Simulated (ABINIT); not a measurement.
## CdSe: effective mass calculation (part 2 of 3)

The same run, continued: CdSe (F-43m, 2 atoms in the cell); Kohn-Sham DFT of a periodic cell, PBE, spin-orbit coupling, JTH PAW PBE v2.0, no spin polarisation (ABINIT 10.8.3); cutoff 435.38 eV, 6×6×6 k-mesh, fixed occupations. The structure derives from a Materials Project entry.

Geometry of the input (Å; fractional positions):
```
0.0000  3.0703  3.0703
3.0703  0.0000  3.0703
3.0703  3.0703  0.0000
Cd 0.0000  0.0000  0.0000
Se 0.2500  0.2500  0.2500
```

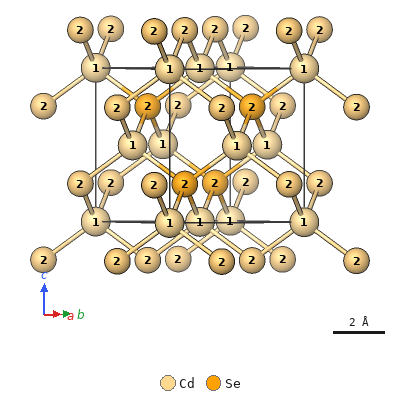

*The structure (ball-and-stick view of the cell 4 times as large as that of the calculation, set on its symmetry axes, seen at an oblique angle; neighbours outside the cell are drawn fainter; atoms are numbered from 1 in the order of the input).*

The program's output, continued
```
     iter   Etot(hartree)      deltaE(h)  residm     nres2
 ETOT  1  -56.790079053930    -5.679E+01 3.521E-01 6.187E+00
 ETOT  2  -57.203635853594    -4.136E-01 5.546E-02 5.786E+00
 ETOT  3  -57.176522477795     2.711E-02 2.510E-03 1.080E+00
 ETOT  4  -57.172129230303     4.393E-03 1.293E-03 1.561E-02
 ETOT  5  -57.172960070668    -8.308E-04 7.902E-04 1.961E-02
 ETOT  6  -57.173499895664    -5.398E-04 1.254E-03 8.626E-03
 ETOT  7  -57.173844405932    -3.445E-04 5.197E-04 1.423E-02
 ETOT  8  -57.174104462822    -2.601E-04 8.162E-04 7.925E-03
 ETOT  9  -57.174993820933    -8.894E-04 4.303E-03 1.293E-02
 ETOT 10  -57.175207215669    -2.134E-04 1.066E-03 8.750E-03
 ETOT 11  -57.175417004370    -2.098E-04 1.648E-03 2.203E-02
 ETOT 12  -57.176084200249    -6.672E-04 1.419E-03 7.424E-03
 ETOT 13  -57.175779435381     3.048E-04 6.849E-04 4.383E-02
 ETOT 14  -57.176402834287    -6.234E-04 1.715E-03 2.885E-02
 ETOT 15  -57.176948164846    -5.453E-04 1.391E-03 9.330E-03
 ETOT 16  -57.177202290801    -2.541E-04 1.479E-03 2.960E-02
 ETOT 17  -57.176560869691     6.414E-04 7.628E-04 3.127E-02
 ETOT 18  -57.175592581751     9.683E-04 7.787E-04 9.751E-02
 ETOT 19  -57.176790092231    -1.198E-03 8.123E-04 9.625E-03
 ETOT 20  -57.177010437035    -2.203E-04 6.369E-04 1.985E-03
 ETOT 21  -57.177075088208    -6.465E-05 4.426E-04 6.663E-04
 ETOT 22  -57.177096713410    -2.163E-05 3.176E-04 1.667E-03
 ETOT 23  -57.177098742155    -2.029E-06 2.424E-04 3.245E-04
 ETOT 24  -57.177101668469    -2.926E-06 1.752E-04 1.504E-04
 ETOT 25  -57.177104787684    -3.119E-06 1.223E-04 1.712E-04
 ETOT 26  -57.177106408355    -1.621E-06 9.040E-05 1.655E-05
 ETOT 27  -57.177107148122    -7.398E-07 6.261E-05 3.300E-05
 ETOT 28  -57.177107416575    -2.685E-07 4.687E-05 1.201E-05
 ETOT 29  -57.177107896736    -4.802E-07 3.195E-05 3.285E-05
 ETOT 30  -57.177107877019     1.972E-08 2.453E-05 3.357E-06
 ETOT 31  -57.177108046539    -1.695E-07 1.616E-05 9.382E-06
 ETOT 32  -57.177108130317    -8.378E-08 1.266E-05 8.647E-07
 ETOT 33  -57.177108183260    -5.294E-08 8.234E-06 2.096E-08
 ETOT 34  -57.177108236576    -5.332E-08 6.542E-06 6.296E-08
 ETOT 35  -57.177108274065    -3.749E-08 4.215E-06 8.570E-10
 ETOT 36  -57.177108300941    -2.688E-08 3.374E-06 9.923E-09
 ETOT 37  -57.177108320153    -1.921E-08 2.161E-06 2.081E-10
 ETOT 38  -57.177108333916    -1.376E-08 1.740E-06 1.488E-09
 ETOT 39  -57.177108343788    -9.873E-09 1.109E-06 1.467E-10
 ETOT 40  -57.177108350866    -7.078E-09 8.971E-07 1.860E-10
 ETOT 41  -57.177108355948    -5.082E-09 5.692E-07 5.632E-11
 ETOT 42  -57.177108359598    -3.650E-09 4.627E-07 3.426E-11
 ETOT 43  -57.177108362221    -2.623E-09 2.923E-07 2.290E-11
 ETOT 44  -57.177108364105    -1.884E-09 2.386E-07 7.299E-12

 At SCF step   44       nres2   =  7.30E-12 < tolvrs=  1.00E-11 =>converged.

 Cartesian components of stress tensor (hartree/bohr^3)
  sigma(1 1)= -3.47477813E-05  sigma(3 2)=  0.00000000E+00
  sigma(2 2)= -3.47477813E-05  sigma(3 1)=  0.00000000E+00
  sigma(3 3)= -3.47477813E-05  sigma(2 1)=  0.00000000E+00

--- !ResultsGS
iteration_state: {dtset: 1, }
comment   : Summary of ground state results
lattice_vectors:
- [  0.0000000,   5.8019717,   5.8019717, ]
- [  5.8019717,   0.0000000,   5.8019717, ]
- [  5.8019717,   5.8019717,   0.0000000, ]
lattice_lengths: [   8.20523,    8.20523,    8.20523, ]
lattice_angles: [ 60.000,  60.000,  60.000, ] # degrees, (23, 13, 12)
lattice_volume:   3.9062210E+02
convergence: {deltae: -1.884E-09, res2:  7.299E-12, residm:  2.386E-07, diffor: null, }
etotal    :  -5.71771084E+01
entropy   :   0.00000000E+00
fermie    :   5.05045701E-02
cartesian_stress_tensor: # hartree/bohr^3
- [ -3.47477813E-05,   0.00000000E+00,   0.00000000E+00, ]
- [  0.00000000E+00,  -3.47477813E-05,   0.00000000E+00, ]
- [  0.00000000E+00,   0.00000000E+00,  -3.47477813E-05, ]
pressure_GPa:   1.0223E+00
xred      :
- [  0.0000E+00,   0.0000E+00,   0.0000E+00, Cd]
- [  2.5000E-01,   2.5000E-01,   2.5000E-01, Se]
cartesian_forces: # hartree/bohr
- [  1.45028566E-30,  -1.45028566E-30,   1.45028566E-30, ]
- [ -1.45028566E-30,   1.45028566E-30,  -1.45028566E-30, ]
force_length_stats: {min:   2.51196844E-30, max:   2.51196844E-30, mean:   2.51196844E-30, }
...

 Integrated electronic density in atomic spheres:
 ------------------------------------------------
 Atom  Sphere_radius  Integrated_density
    1        2.50234         10.44088498
    2        2.21132          3.94460934

================================================================================

 ----iterations are completed or convergence reached----

 Mean square residual over all n,k,spin=   54.012E-11; max=  23.864E-08
 reduced coordinates (array xred) for    2 atoms
       0.000000000000      0.000000000000      0.000000000000
       0.250000000000      0.250000000000      0.250000000000
 rms dE/dt=  1.3741E-29; max dE/dt=  3.3658E-29; dE/dt below (all hartree)
    1       0.000000000000      0.000000000000      0.000000000000
    2       0.000000000000      0.000000000000      0.000000000000

 cartesian coordinates (angstrom) at end:
    1      0.00000000000000     0.00000000000000     0.00000000000000
    2      1.53513559826371     1.53513559826371     1.53513559826371

 cartesian forces (hartree/bohr) at end:
    1      0.00000000000000    -0.00000000000000     0.00000000000000
    2     -0.00000000000000     0.00000000000000    -0.00000000000000
 frms,max,avg= 1.4502857E-30 1.4502857E-30   0.000E+00  0.000E+00  0.000E+00 h/b

 cartesian forces (eV/Angstrom) at end:
    1      0.00000000000000    -0.00000000000000     0.00000000000000
    2     -0.00000000000000     0.00000000000000    -0.00000000000000
 frms,max,avg= 7.4576687E-29 7.4576687E-29   0.000E+00  0.000E+00  0.000E+00 e/A
 length scales=  1.000000000000  1.000000000000  1.000000000000 bohr
              =  0.529177210544  0.529177210544  0.529177210544 angstroms
 Fermi (or HOMO) energy (hartree) =   0.05050   Average Vxc (hartree)=  -0.31740
 Eigenvalues (hartree) for nkpt=  25  k points:
 kpt#   1, nband= 18, wtk=  0.00463, kpt=  0.0000  0.0000  0.0000 (reduced coord)
  -0.41103   -0.41103   -0.25275   -0.25275   -0.25275   -0.25275   -0.23340   -0.23340
  -0.22348   -0.22348   -0.22348   -0.22348    0.03746    0.03746    0.05050    0.05050
   0.05050    0.05050
 prteigrs : prtvol=0 or 1, do not print more k-points.

--- !EnergyTerms
iteration_state     : {dtset: 1, }
comment             : Components of total free energy in Hartree
kinetic             :  1.62364247859487E+01
hartree             :  1.50765595091009E+01
xc                  : -9.51603275352749E+00
Ewald energy        : -4.05359592690717E+01
psp_core            :  2.62789607642062E+00
local_psp           : -4.54270394068191E+01
PAW spherical_terms :  4.36104161452548E+00
total_energy        : -5.71771094434226E+01
total_energy_eV     : -1.55586840949370E+03
...

--- !EnergyTermsDC
iteration_state     : {dtset: 1, }
comment             : '"Double-counting" decomposition of free energy'
band_energy         : -3.28424973903425E+00
Ewald energy        : -4.05359592690717E+01
psp_core            :  2.62789607642062E+00
xc_dc               : -1.71212684212795E+01
PAW spherical_terms :  1.13647298885990E+00
total_energy_dc     : -5.71771083641049E+01
total_energy_dc_eV  : -1.55586838012397E+03
...

--- !EnergyTermsWithPAWCore
iteration_state     : {dtset: 1, }
comment             : 'Components of total free energy, including PAW core contributions'
Total energy        : -8.02481716880507E+03
Total energy DC     : -8.02481716772575E+03
Total energy (eV)   : -2.18366399533735E+05
Total energy DC (eV): -2.18366399504365E+05
...

 Cartesian components of stress tensor (hartree/bohr^3)
  sigma(1 1)= -3.47477813E-05  sigma(3 2)=  0.00000000E+00
  sigma(2 2)= -3.47477813E-05  sigma(3 1)=  0.00000000E+00
  sigma(3 3)= -3.47477813E-05  sigma(2 1)=  0.00000000E+00

-Cartesian components of stress tensor (GPa)         [Pressure=  1.0223E+00 GPa]
- sigma(1 1)= -1.02231502E+00  sigma(3 2)=  0.00000000E+00
- sigma(2 2)= -1.02231502E+00  sigma(3 1)=  0.00000000E+00
- sigma(3 3)= -1.02231502E+00  sigma(2 1)=  0.00000000E+00

================================================================================
== DATASET  2 ==================================================================

--- !DatasetInfo
iteration_state: {dtset: 2, }
dimensions: {natom: 2, nkpt: 1, mband: 24, nsppol: 1, nspinor: 2, nspden: 1, mpw: 1243, }
cutoff_energies: {ecut:  16.0, pawecutdg:  32.0, }
electrons: {nelect:   1.80000000E+01, charge:   0.00000000E+00, occopt:   1.00000000E+00, tsmear:   1.00000000E-02, }
meta: {optdriver: 0, ionmov: 0, optcell: 0, iscf: -2, paral_kgb: 0, }
...

 mkfilename : getden/=0, take file _DEN from output of DATASET   1.

 Exchange-correlation functional for the present dataset will be:
  GGA: Perdew-Burke-Ernzerhof functional - ixc=11
  J.P.Perdew, K.Burke, M.Ernzerhof, PRL 77, 3865 (1996)

 Real(R)+Recip(G) space primitive vectors, cartesian coordinates (Bohr,Bohr^-1):
 R(1)=  0.0000000  5.8019717  5.8019717  G(1)= -0.0861776  0.0861776  0.0861776
 R(2)=  5.8019717  0.0000000  5.8019717  G(2)=  0.0861776 -0.0861776  0.0861776
 R(3)=  5.8019717  5.8019717  0.0000000  G(3)=  0.0861776  0.0861776 -0.0861776
 Unit cell volume ucvol=  3.9062210E+02 bohr^3
 Angles (23,13,12)=  6.00000000E+01  6.00000000E+01  6.00000000E+01 degrees

 Coarse grid specifications (used for wave-functions):

 getcut: wavevector=  0.0000  0.0000  0.0000  ngfft=  30  30  30
         ecut(hartree)=     16.000   => boxcut(ratio)=   2.03277

 Fine grid specifications (used for densities):

 getcut: wavevector=  0.0000  0.0000  0.0000  ngfft=  45  45  45
         ecut(hartree)=     32.000   => boxcut(ratio)=   2.10582
--------------------------------------------------------------------------------

================================================================================
 Non-SCF case, kpt    1 (  0.00000  0.00000  0.00000), residuals and eigenvalues=
  4.47E-21  9.30E-21  7.35E-22  2.58E-21  6.40E-21  8.61E-21  4.97E-21  8.98E-21
  2.23E-21  3.74E-21  3.64E-21  8.60E-21  6.36E-21  8.57E-21  6.80E-21  5.06E-21
  6.34E-21  6.02E-21  4.60E-21  7.98E-21  9.49E-21  5.53E-21  7.35E-21  8.29E-21
 -4.1103E-01 -4.1103E-01 -2.5275E-01 -2.5275E-01 -2.5275E-01 -2.5275E-01
 -2.3340E-01 -2.3340E-01 -2.2348E-01 -2.2348E-01 -2.2348E-01 -2.2348E-01
  3.7463E-02  3.7463E-02  5.0503E-02  5.0503E-02  5.0503E-02  5.0503E-02
  6.6064E-02  6.6064E-02  2.5369E-01  2.5369E-01  2.6892E-01  2.6892E-01

--- !ResultsGS
iteration_state: {dtset: 2, }
comment   : Summary of ground state results
lattice_vectors:
- [  0.0000000,   5.8019717,   5.8019717, ]
- [  5.8019717,   0.0000000,   5.8019717, ]
- [  5.8019717,   5.8019717,   0.0000000, ]
lattice_lengths: [   8.20523,    8.20523,    8.20523, ]
lattice_angles: [ 60.000,  60.000,  60.000, ] # degrees, (23, 13, 12)
lattice_volume:   3.9062210E+02
convergence: {deltae:  0.000E+00, res2:  0.000E+00, residm:  9.485E-21, diffor:  0.000E+00, }
etotal    :  -5.71771084E+01
entropy   :   0.00000000E+00
fermie    :   5.05045701E-02
cartesian_stress_tensor: null
pressure_GPa: null
xred      :
- [  0.0000E+00,   0.0000E+00,   0.0000E+00, Cd]
- [  2.5000E-01,   2.5000E-01,   2.5000E-01, Se]
cartesian_forces: null
force_length_stats: {min: null, max: null, mean: null, }
...

 Integrated electronic density in atomic spheres:
 ------------------------------------------------
 Atom  Sphere_radius  Integrated_density
    1        2.50234         10.44088498
    2        2.21132          3.94460934

================================================================================

 ----iterations are completed or convergence reached----

 Mean square residual over all n,k,spin=   59.543E-22; max=  94.852E-22
 reduced coordinates (array xred) for    2 atoms
       0.000000000000      0.000000000000      0.000000000000
       0.250000000000      0.250000000000      0.250000000000

 cartesian coordinates (angstrom) at end:
    1      0.00000000000000     0.00000000000000     0.00000000000000
    2      1.53513559826371     1.53513559826371     1.53513559826371
 length scales=  1.000000000000  1.000000000000  1.000000000000 bohr
              =  0.529177210544  0.529177210544  0.529177210544 angstroms
 Eigenvalues (hartree) for nkpt=   1  k points:
 kpt#   1, nband= 24, wtk=  1.00000, kpt=  0.0000  0.0000  0.0000 (reduced coord)
  -0.41103   -0.41103   -0.25275   -0.25275   -0.25275   -0.25275   -0.23340   -0.23340
  -0.22348   -0.22348   -0.22348   -0.22348    0.03746    0.03746    0.05050    0.05050
   0.05050    0.05050    0.06606    0.06606    0.25369    0.25369    0.26892    0.26892

================================================================================
== DATASET  3 ==================================================================

--- !DatasetInfo
iteration_state: {dtset: 3, }
dimensions: {natom: 2, nkpt: 1, mband: 24, nsppol: 1, nspinor: 2, nspden: 1, mpw: 1243, }
cutoff_energies: {ecut:  16.0, pawecutdg:  32.0, }
electrons: {nelect:   1.80000000E+01, charge:   0.00000000E+00, occopt:   1.00000000E+00, tsmear:   1.00000000E-02, }
meta: {optdriver: 1, rfelfd: 2, }
...

 mkfilename : getwfk/=0, take file _WFK from output of DATASET   2.

 mkfilename : getden/=0, take file _DEN from output of DATASET   1.

 Exchange-correlation functional for the present dataset will be:
  GGA: Perdew-Burke-Ernzerhof functional - ixc=11
  J.P.Perdew, K.Burke, M.Ernzerhof, PRL 77, 3865 (1996)

 Real(R)+Recip(G) space primitive vectors, cartesian coordinates (Bohr,Bohr^-1):
 R(1)=  0.0000000  5.8019717  5.8019717  G(1)= -0.0861776  0.0861776  0.0861776
 R(2)=  5.8019717  0.0000000  5.8019717  G(2)=  0.0861776 -0.0861776  0.0861776
 R(3)=  5.8019717  5.8019717  0.0000000  G(3)=  0.0861776  0.0861776 -0.0861776
 Unit cell volume ucvol=  3.9062210E+02 bohr^3
 Angles (23,13,12)=  6.00000000E+01  6.00000000E+01  6.00000000E+01 degrees
 setup1 : take into account q-point for computing boxcut.

 Coarse grid specifications (used for wave-functions):

 getcut: wavevector=  0.0000  0.0000  0.0000  ngfft=  30  30  30
         ecut(hartree)=     16.000   => boxcut(ratio)=   2.03277

 Fine grid specifications (used for densities):

 getcut: wavevector=  0.0000  0.0000  0.0000  ngfft=  45  45  45
         ecut(hartree)=     32.000   => boxcut(ratio)=   2.10582
--------------------------------------------------------------------------------

 ==>  initialize data related to q vector <==

 The list of irreducible perturbations for this q vector is:
    1)    idir= 1    ipert=   3
    2)    idir= 2    ipert=   3
    3)    idir= 3    ipert=   3

================================================================================
```

Cost: the ABINIT run behind this (2 atoms in its input) took 2.6 min of wall time on one thread of Intel Xeon Platinum 8488C (Sapphire Rapids). Launch command: `abinit run.abi > log 2>&1`. The host was shared, so the time is rough.
